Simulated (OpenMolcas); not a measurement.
Run report: Mn⁴⁺, multiconfigurational calculation

System: Mn⁴⁺, among 4 point charges of −0.65 e at 1.98 Å, tetrahedron (Td), whose field is part of the energies.
Method: state-averaged SS-CASPT2, IPEA shift 0.25, imaginary shift 0.1 hartree, closed shells 3s 3p correlated, active space 3 electrons in the shell 3d, basis ANO-RCC-VDZP, DKH2 scalar Hamiltonian, spin-orbit coupling by RASSI with atomic mean-field integrals (OpenMolcas).

**Input file**
```
&GATEWAY
Coord
1

Mn 0.0 0.0 0.0
Basis=ANO-RCC-VDZP
Group=NoSym
NoMove
AngMom=0.0 0.0 0.0
AMFI
XField
4 Angstrom 0
1.143154 1.143154 1.143154 -0.650000
1.143154 -1.143154 -1.143154 -0.650000
-1.143154 1.143154 -1.143154 -0.650000
-1.143154 -1.143154 1.143154 -0.650000
&SEWARD
&RASSCF
FileOrb=start.orb
Symmetry=1
Spin=4
nActEl=3 0 0
Inactive=9
Ras2=5
CIRoot=10 10 1
SDav=10
CIMx=300
Iter=120 100
PrWF=0.3
OrbListing=Nothing
MaxOrb=0
>>> COPY $Project.JobIph JOB001
&RASSCF
FileOrb=start.orb
Symmetry=1
Spin=2
nActEl=3 0 0
Inactive=9
Ras2=5
CIRoot=40 40 1
SDav=40
CIMx=300
Iter=120 100
PrWF=0.3
OrbListing=Nothing
MaxOrb=0
>>> COPY $Project.JobIph JOB002
&RASSI
NrOfJobIphs=2 10 40
1 2 3 4 5 6 7 8 9 10
1 2 3 4 5 6 7 8 9 10 11 12 13 14 15 16 17 18 19 20 21 22 23 24 25 26 27
28 29 30 31 32 33 34 35 36 37 38 39 40
IphNames
JOB001
JOB002
EJob
SpinOrbit
DIPRint=1.0
SOCoupling=1000.0
Subsets=2
Property=9
'ANGMOM' 1 'ANGMOM' 2 'ANGMOM' 3 'MLTPL  1' 1 'MLTPL  1' 2 'MLTPL  1' 3
'AMFI' 1 'AMFI' 2 'AMFI' 3
SOProperty=3
'ANGMOM' 1 'ANGMOM' 2 'ANGMOM' 3
>>> COPY JOB001 $Project.JobIph
&CASPT2
Multistate=10 1 2 3 4 5 6 7 8 9 10
NoMult
Frozen=5
IPEA=0.25
Imaginary=0.1
MaxIter=60
WThr=0.0 0.3 0.05
PrWF=0.5
NoMix
>>> COPY JOB002 $Project.JobIph
&CASPT2
Multistate=40 1 2 3 4 5 6 7 8 9 10 11 12 13 14 15 16 17 18 19 20 21 22
23 24 25 26 27 28 29 30 31 32 33 34 35 36 37 38 39 40
NoMult
Frozen=5
IPEA=0.25
Imaginary=0.1
MaxIter=60
WThr=0.0 0.3 0.05
PrWF=0.5
NoMix
```

The file start.orb holds starting orbitals from an earlier step. A driver script formed the levels outside the program, from RASSI's spin-orbit matrix and the CASPT2 energies (for multi-state variants, the effective Hamiltonian), averaged over the components of each term or state. The log and the time are those of the CASPT2 step.

Run as:
```bash
OMP_NUM_THREADS=1 MOLCAS_MEM=1689 MOLCAS_PROJECT=a pymolcas a.inp > a.log  # once for each step of the input, in one work folder
```

**The program's output (extracts)**
```
--- CASPT2 ---
Orbital specifications:
      -----------------------

      Symmetry species                           1
                                                 a
      Frozen orbitals                            5
      Inactive orbitals                          4
      Active orbitals                            5
      Secondary orbitals                        20
      Deleted orbitals                           0
      Number of basis functions                 34
Type of calculation                        SS-CASPT2
      Fock operator                              state-specific
      IPEA shift                                 0.25
      Real shift                                 0.00
      Imaginary shift                            0.10
      The input orbitals will be transformed to quasi-canonical
Reference energy:       -1156.3331624211
      E2 (Non-variational):      -0.2292793614
      Shift correction:          -0.0000540005
      E2 (Variational):          -0.2293333619
      Total energy:           -1156.5624957831
      Residual norm:              0.0000002042
      Reference weight:           0.96735
      Contributions to the CASPT2 correlation energy
      Active & Virtual Only:         -0.0117599657
      One Inactive Excited:          -0.1003381297
      Two Inactive Excited:          -0.1171812660
Reference energy:       -1156.3331624211
      E2 (Non-variational):      -0.2282920296
      Shift correction:          -0.0000529504
      E2 (Variational):          -0.2283449801
      Total energy:           -1156.5615074012
      Residual norm:              0.0000001887
      Reference weight:           0.96768
      Contributions to the CASPT2 correlation energy
      Active & Virtual Only:         -0.0115973883
      One Inactive Excited:          -0.0998833436
      Two Inactive Excited:          -0.1168112977
::    CASPT2 Root  1     Total energy:  -1156.56249578
::    CASPT2 Root  2     Total energy:  -1156.56150740
::    CASPT2 Root  3     Total energy:  -1156.56158999
::    CASPT2 Root  4     Total energy:  -1156.55939323
::    CASPT2 Root  5     Total energy:  -1156.55873458
::    CASPT2 Root  6     Total energy:  -1156.55943414
::    CASPT2 Root  7     Total energy:  -1156.55657164
::    CASPT2 Root  8     Total energy:  -1156.48373184
::    CASPT2 Root  9     Total energy:  -1156.48368285
::    CASPT2 Root 10     Total energy:  -1156.48374690
--- CASPT2 ---
Orbital specifications:
      -----------------------

      Symmetry species                           1
                                                 a
      Frozen orbitals                            5
      Inactive orbitals                          4
      Active orbitals                            5
      Secondary orbitals                        20
      Deleted orbitals                           0
      Number of basis functions                 34
Type of calculation                        SS-CASPT2
      Fock operator                              state-specific
      IPEA shift                                 0.25
      Real shift                                 0.00
      Imaginary shift                            0.10
      The input orbitals will be transformed to quasi-canonical
Reference energy:       -1156.2396000419
      E2 (Non-variational):      -0.2383097758
      Shift correction:          -0.0000614489
      E2 (Variational):          -0.2383712248
      Total energy:           -1156.4779712667
      Residual norm:              0.0000001109
      Reference weight:           0.96509
      Contributions to the CASPT2 correlation energy
      Active & Virtual Only:         -0.0136243907
      One Inactive Excited:          -0.1052128304
      Two Inactive Excited:          -0.1194725547
Reference energy:       -1156.2396000419
      E2 (Non-variational):      -0.2382956514
      Shift correction:          -0.0000614247
      E2 (Variational):          -0.2383570761
      Total energy:           -1156.4779571180
      Residual norm:              0.0000001108
      Reference weight:           0.96510
      Contributions to the CASPT2 correlation energy
      Active & Virtual Only:         -0.0136259054
      One Inactive Excited:          -0.1051996842
      Two Inactive Excited:          -0.1194700617
::    CASPT2 Root  1     Total energy:  -1156.47797127
::    CASPT2 Root  2     Total energy:  -1156.47795712
::    CASPT2 Root  3     Total energy:  -1156.47798377
::    CASPT2 Root  4     Total energy:  -1156.47759305
::    CASPT2 Root  5     Total energy:  -1156.47759954
::    CASPT2 Root  6     Total energy:  -1156.47747055
::    CASPT2 Root  7     Total energy:  -1156.47735734
::    CASPT2 Root  8     Total energy:  -1156.47742363
::    CASPT2 Root  9     Total energy:  -1156.47757931
::    CASPT2 Root 10     Total energy:  -1156.44957413
::    CASPT2 Root 11     Total energy:  -1156.44958627
::    CASPT2 Root 12     Total energy:  -1156.44958065
::    CASPT2 Root 13     Total energy:  -1156.44354103
::    CASPT2 Root 14     Total energy:  -1156.44364633
::    CASPT2 Root 15     Total energy:  -1156.44346875
::    CASPT2 Root 16     Total energy:  -1156.44343644
::    CASPT2 Root 17     Total energy:  -1156.44311180
::    CASPT2 Root 18     Total energy:  -1156.44302100
::    CASPT2 Root 19     Total energy:  -1156.44297363
::    CASPT2 Root 20     Total energy:  -1156.44302278
::    CASPT2 Root 21     Total energy:  -1156.44430493
::    CASPT2 Root 22     Total energy:  -1156.44429278
::    CASPT2 Root 23     Total energy:  -1156.44431393
::    CASPT2 Root 24     Total energy:  -1156.44779009
::    CASPT2 Root 25     Total energy:  -1156.44787120
::    CASPT2 Root 26     Total energy:  -1156.44744878
::    CASPT2 Root 27     Total energy:  -1156.44741307
::    CASPT2 Root 28     Total energy:  -1156.44743736
::    CASPT2 Root 29     Total energy:  -1156.36913600
::    CASPT2 Root 30     Total energy:  -1156.36915692
```

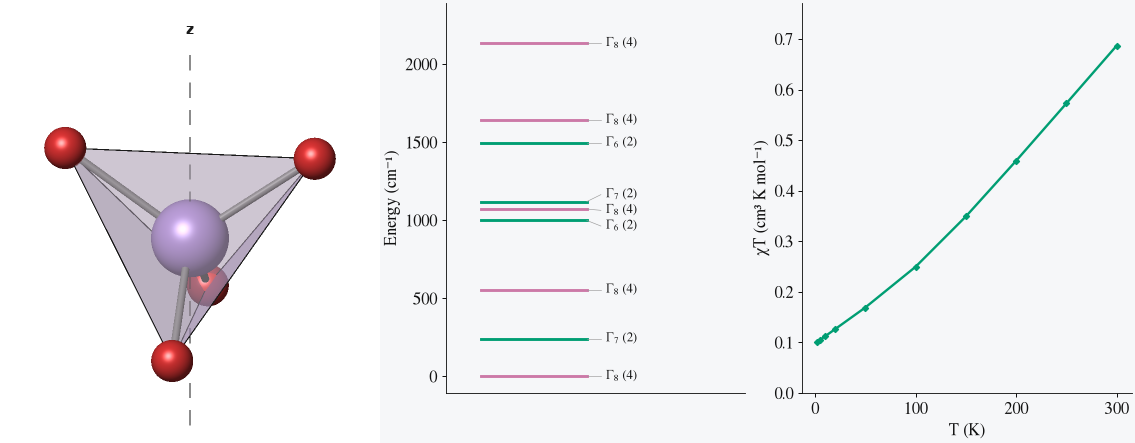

Fig. 1: Mn⁴⁺ (3d³) among 4 point charges of −0.65 e at 1.98 Å, arranged as: tetrahedron (Td), with its levels and susceptibility. Labels give the representation in O, Td, D4 or D3 as the site allows (double group for half-integer spin) where it could be assigned and, in brackets, the degeneracy; spin-free states, where drawn, share the zero of the spin-orbit levels. Powder susceptibility by Van Vleck's formula. The ground level is Γ₈, 4-fold degenerate, 100 % from states of spin multiplicity 4. The next level lies at 241 cm⁻¹ (Γ₇). χT is 0.101 cm³ K mol⁻¹ at 2 K and 0.687 at 300 K, an effective moment of 2.34 μB.

**Summary**

```
                                 quantity                                                                 value
                                  outcome              converged; degenerate states are split by up to 217 cm⁻¹
      energy of the lowest spin-free term                                                   −1156.56186 hartree
    energy of the lowest spin-orbit level                                                   −1156.56482 hartree
                CASPT2 correlation energy                                                       −0.2287 hartree
largest spread among components of a term                                                            216.9 cm⁻¹
                  lowest reference weight                                                                 0.960
                                 hardware  1 thread of Arm Neoverse V2, 24 GiB of memory available, shared host
                                wall time                                                                 3.3 s
```

**Notes**

The components of ⁴T1, which symmetry makes degenerate, are split by 217 cm⁻¹ in CASPT2, and those of 2 more by over 50 cm⁻¹. This is an artefact; the levels of such states rest on averages and are uncertain by about as much. Caveats: point charges lack covalency, field too small at true ligand charges.
